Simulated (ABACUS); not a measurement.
**Band-structure run of La (part 1 of 2)**

The run: band-structure run of La (2 atoms in the cell). Method and program: Kohn-Sham DFT of a periodic cell, PBE, spin-orbit coupling, PseudoDojo NC FR 0.4 PBE stringent, no spin polarisation (ABACUS 3.10.1).

The structure derives from an entry of the Crystallography Open Database. It belongs to a series of runs on one base structure; here: bands on the converged density.

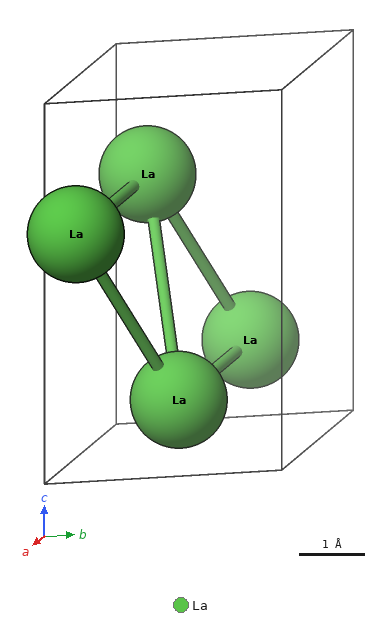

*The structure as given in the input (ball-and-stick view of the cell of the calculation, repeated 2 × 1 × 1, seen at an oblique angle).*

Near neighbours in the crystal (not all of them lie inside the picture): La has 12 La at 3.73 to 3.75 Å.

Key numbers:

| quantity | value |
| --- | --- |
| outcome | converged |
| space group (tolerance 0.01 Å) | P6₃/mmc (194) |
| electrons treated | 22 |
| Fermi energy of the self-consistent step | 11.243 eV |
| hardware | 4 threads of Intel Xeon @ 2.90GHz (Ice Lake), 16 GiB of memory available, shared host |

Remarks:

Points of doubt noted for this run: home made orbitals.

Input file:
```
INPUT_PARAMETERS
suffix              La
calculation         nscf
basis_type          lcao
pseudo_dir          ./
orbital_dir         ./
symmetry            -1
dft_functional      pbe
ecutwfc             111.0
pseudo_rcut         10
nspin               4
nbands              42
ks_solver           genelpa
smearing_method     fd
smearing_sigma      0.00367493
scf_thr             1e-07
scf_nmax            100
mixing_type         broyden
mixing_beta         0.4
noncolin            0
lspinorb            1
init_chg            file
out_band            1
```

File STRU:
```
ATOMIC_SPECIES
La 138.9055 La.upf

NUMERICAL_ORBITAL
La_confined-atom_8au_3s2p2d1f.orb

LATTICE_CONSTANT
7.0864729673

LATTICE_VECTORS
1.0000000000 0.0000000000 0.0000000000
-0.5000000000 0.8660254038 0.0000000000
0.0000000000 0.0000000000 1.6186666667

ATOMIC_POSITIONS
Cartesian

La
0.0
2
0.5000000000 0.2886751346 1.2140000000 1 1 1
0.0000000000 0.5773502692 0.4046666667 1 1 1
```

File KPT:
```
K_POINTS
12
Line
0.00000000 0.00000000 0.00000000 10 // G
0.50000000 0.00000000 0.00000000 10 // M
0.33333333 0.33333333 0.00000000 10 // K
0.00000000 0.00000000 0.00000000 10 // G
0.00000000 0.00000000 0.50000000 10 // A
0.50000000 0.00000000 0.50000000 10 // L
0.33333333 0.33333333 0.50000000 10 // H
0.00000000 0.00000000 0.50000000 1 // A
0.50000000 0.00000000 0.50000000 10 // L
0.50000000 0.00000000 0.00000000 1 // M
0.33333333 0.33333333 0.00000000 10 // K
0.33333333 0.33333333 0.50000000 1 // H
```

Command:
```bash
OMP_NUM_THREADS=1 mpirun -np 4 abacus > log
```

Log:
```
ABACUS v3.10.1

               Atomic-orbital Based Ab-initio Computation at UStc

 ------------------------------------------------------------------------------------

 READING GENERAL INFORMATION
                           global_out_dir = OUT.La/
                           global_in_card = INPUT
                               pseudo_dir = ./
                              orbital_dir = ./
                                    DSIZE = 4
                                    GSIZE = 1

 READING UNITCELL INFORMATION
                                    ntype = 1
                  lattice constant (Bohr) = 7.08647
              lattice constant (Angstrom) = 3.75

 READING ATOM TYPE 1
                               atom label = La
                      L=0, number of zeta = 3
                      L=1, number of zeta = 2
                      L=2, number of zeta = 2
                      L=3, number of zeta = 1
             number of atom for this type = 2
               magnetization of element 1 = [ 0, 0, 0 ]

                        TOTAL ATOM NUMBER = 2
CARTESIAN COORDINATES ( UNIT =       7.086472967300 Bohr ).
    atom                   x                   y                   z     mag                  vx                  vy                  vz
tauc_La1            0.5000000000        0.2886751346        1.2140000000  0.0000        0.0000000000        0.0000000000        0.0000000000
tauc_La2            0.0000000000        0.5773502692        0.4046666667  0.0000        0.0000000000        0.0000000000        0.0000000000

                          Volume (Bohr^3) = 498.86
                             Volume (A^3) = 73.9233

 Lattice vectors: (Cartesian coordinate: in unit of a_0)
                   +1                  +0                  +0
                 -0.5           +0.866025                  +0
                   +0                  +0            +1.61867
 Reciprocal vectors: (Cartesian coordinate: in unit of 2 pi/a_0)
                   +1            +0.57735                  -0
                   -0             +1.1547                  -0
                   +0                  -0           +0.617792
 The esolver type has been set to : ksdft_lcao

                PAO radial cut off (Bohr) = 10

 Read in pseudopotential file is La.upf
                     pseudopotential type = NC
          exchange-correlation functional = PBE
                 nonlocal core correction = 1
                        valence electrons = 11
                                     lmax = 3
                           number of zeta = 6
                     number of projectors = 14
                           L of projector = 0
                           L of projector = 0
                           L of projector = 1
                           L of projector = 1
                           L of projector = 1
                           L of projector = 1
                           L of projector = 2
                           L of projector = 2
                           L of projector = 2
                           L of projector = 2
                           L of projector = 3
                           L of projector = 3
                           L of projector = 3
                           L of projector = 3
     initial pseudo atomic orbital number = 40

 SETUP THE ELECTRONS NUMBER
            electron number of element La = 11
      total electron number of element La = 22
            AUTOSET number of electrons:  = 22
                           occupied bands = 22
                                   NLOCAL = 104
                                   NBANDS = 42
                                   NBANDS = 42
                                   NLOCAL = 104

%%%%%%%%%%%%%%%%%%%%%%%%%%%%%%%%%%%%%%%%%%%%%%%%%%%%%%%%%%%%%%%%%%%%%%%%%%%%%%%%%%%%%%%%%%%%%%%%%%%%%%%%%%
 Warning: the number of valence electrons in pseudopotential > 3 for La: [Xe] 5d1 6s2
 Pseudopotentials with additional electrons can yield (more) accurate outcomes, but may be less efficient.
 If you're confident that your chosen pseudopotential is appropriate, you can safely ignore this warning.
%%%%%%%%%%%%%%%%%%%%%%%%%%%%%%%%%%%%%%%%%%%%%%%%%%%%%%%%%%%%%%%%%%%%%%%%%%%%%%%%%%%%%%%%%%%%%%%%%%%%%%%%%%

 SETUP THE PLANE WAVE BASIS
 energy cutoff for charge/potential (unit:Ry) = 444
            fft grid for charge/potential = [ 48, 48, 80 ]
                        fft grid division = [ 4, 4, 4 ]
        big fft grid for charge/potential = [ 12, 12, 20 ]
                                     nbxx = 720
                                     nrxx = 46080

 SETUP PLANE WAVES FOR CHARGE/POTENTIAL
                    number of plane waves = 78875
                         number of sticks = 1531

 PARALLEL PW FOR CHARGE/POTENTIAL
     PROC   COLUMNS(POT)             PW
        1            383          19721
        2            383          19719
        3            383          19721
        4            382          19714
 --------------- sum -------------------
        4           1531          78875
                            number of |g| = 3751
                                  max |g| = 564.768
                                  min |g| = 1.33333

----------- Double Check Mixing Parameters Begin ------------
mixing_type: broyden
mixing_beta: 0.4
mixing_gg0: 1
mixing_gg0_min: 0.1
mixing_beta_mag: 1.6
mixing_gg0_mag: 0
mixing_ndim: 8
----------- Double Check Mixing Parameters End ------------

 SETUP K-POINTS
                                    nspin = 4
                                   nkstot = 93
K-POINTS DIRECT COORDINATES
 KPOINTS    DIRECT_X    DIRECT_Y    DIRECT_Z  WEIGHT
       1  0.00000000  0.00000000  0.00000000  1.0000
       2  0.05000000  0.00000000  0.00000000  1.0000
       3  0.10000000  0.00000000  0.00000000  1.0000
       4  0.15000000  0.00000000  0.00000000  1.0000
       5  0.20000000  0.00000000  0.00000000  1.0000
       6  0.25000000  0.00000000  0.00000000  1.0000
       7  0.30000000  0.00000000  0.00000000  1.0000
       8  0.35000000  0.00000000  0.00000000  1.0000
       9  0.40000000  0.00000000  0.00000000  1.0000
      10  0.45000000  0.00000000  0.00000000  1.0000
      11  0.50000000  0.00000000  0.00000000  1.0000
      12  0.48333333  0.03333333  0.00000000  1.0000
      13  0.46666667  0.06666667  0.00000000  1.0000
      14  0.45000000  0.10000000  0.00000000  1.0000
      15  0.43333333  0.13333333  0.00000000  1.0000
      16  0.41666666  0.16666666  0.00000000  1.0000
      17  0.40000000  0.20000000  0.00000000  1.0000
      18  0.38333333  0.23333333  0.00000000  1.0000
      19  0.36666666  0.26666666  0.00000000  1.0000
      20  0.35000000  0.30000000  0.00000000  1.0000
      21  0.33333333  0.33333333  0.00000000  1.0000
      22  0.30000000  0.30000000  0.00000000  1.0000
      23  0.26666666  0.26666666  0.00000000  1.0000
      24  0.23333333  0.23333333  0.00000000  1.0000
      25  0.20000000  0.20000000  0.00000000  1.0000
      26  0.16666666  0.16666666  0.00000000  1.0000
      27  0.13333333  0.13333333  0.00000000  1.0000
      28  0.10000000  0.10000000  0.00000000  1.0000
      29  0.06666667  0.06666667  0.00000000  1.0000
      30  0.03333333  0.03333333  0.00000000  1.0000
[... 63 further k points ...]

           k-point number in this process = 93
       minimum distributed K point number = 93

[... K-POINTS CARTESIAN COORDINATES: 93 rows ...]

[... K-POINTS DIRECT COORDINATES: 93 rows ...]

 SETUP PLANE WAVES FOR WAVE FUNCTIONS
     energy cutoff for wavefunc (unit:Ry) = 111
              fft grid for wave functions = [ 48, 48, 80 ]
                    number of plane waves = 11789
                         number of sticks = 433

 PARALLEL PW FOR WAVE FUNCTIONS
     PROC   COLUMNS(POT)             PW
        1            107           2945
        2            109           2949
        3            108           2946
        4            109           2949
 --------------- sum -------------------
        4            433          11789

 SET NONLOCAL PSEUDOPOTENTIAL PROJECTORS
 max number of nonlocal projetors among all species is 14

 -------------------------------------------
 NONSELF-CONSISTENT
 -------------------------------------------

 SETUP SEARCHING RADIUS FOR PROGRAM TO SEARCH ADJACENT ATOMS
                  longest orb rcut (Bohr) = 8
   longest nonlocal projector rcut (Bohr) = 2.14
                     search radius (Bohr) = 20.3
              searching radius is (Bohr)) = 20.3
         searching radius unit is (Bohr)) = 7.09
                         PeriodicBoundary = 1
                        Radius(unit:lat0) = 2.86
                                   glayer = [ 5, 5, 3 ]
                             glayer_minus = [ 4, 4, 2 ]

Find the coordinate range of the input atom(unit:lat0).
                                  min_tau = [ -6, -3.18, -2.83 ]
                                  max_tau = [ 6.5, 4.04, 4.45 ]
                                BoxNumber = [ 9, 9, 5 ]

 SETUP EXTENDED REAL SPACE GRID FOR GRID INTEGRATION
                          real space grid = [ 48, 48, 80 ]
                 big cell numbers in grid = [ 12, 12, 20 ]
             meshcell numbers in big cell = [ 4, 4, 4 ]
                        extended fft grid = [ 16, 16, 14 ]
                dimension of extened grid = [ 45, 45, 49 ]
                            UnitCellTotal = 75
              Atom number in sub-FFT-grid = 2
    Local orbitals number in sub-FFT-grid = 104
                                ParaV.nnr = 125736
                                 init_chg = file
 try to read charge from file
 Read in the charge density: OUT.La//La-CHARGE-DENSITY.restart

 LCAO ALGORITHM --------------- ION=   1  ELEC=   1--------------------------------
[... levels at 93 k points of this process ...]

total magnetism (Bohr mag/cell)	-1.23369e-14	9.11538e-14	9.18119e-14
       absolute magnetism (Bohr mag/cell) = 1.30483e-12

 Density error is 0.00000000000
----------------------------------------------------------
     Energy           Rydberg                 eV
----------------------------------------------------------
 E_KohnSham     -140.4982530770      -1911.5768008934
 E_KS(sigma->0) -140.4973832811      -1911.5649667128
 E_Harris       -140.4982530770      -1911.5768008934
 E_band         -6.3113453432        -85.8702587128
 E_one_elec     -10.4427939872       -142.0815012659
 E_Hartree      14.4966301190        197.2367714167
 E_xc           -33.5182571235       -456.0392839089
 E_Ewald        -111.0320924935      -1510.6691187741
 E_entropy(-TS) -0.0017395918        -0.0236683611
 E_descf        0.0000000000         0.0000000000
 E_exx          0.0000000000         0.0000000000
 E_Fermi        0.8336699213         11.3426611814
```
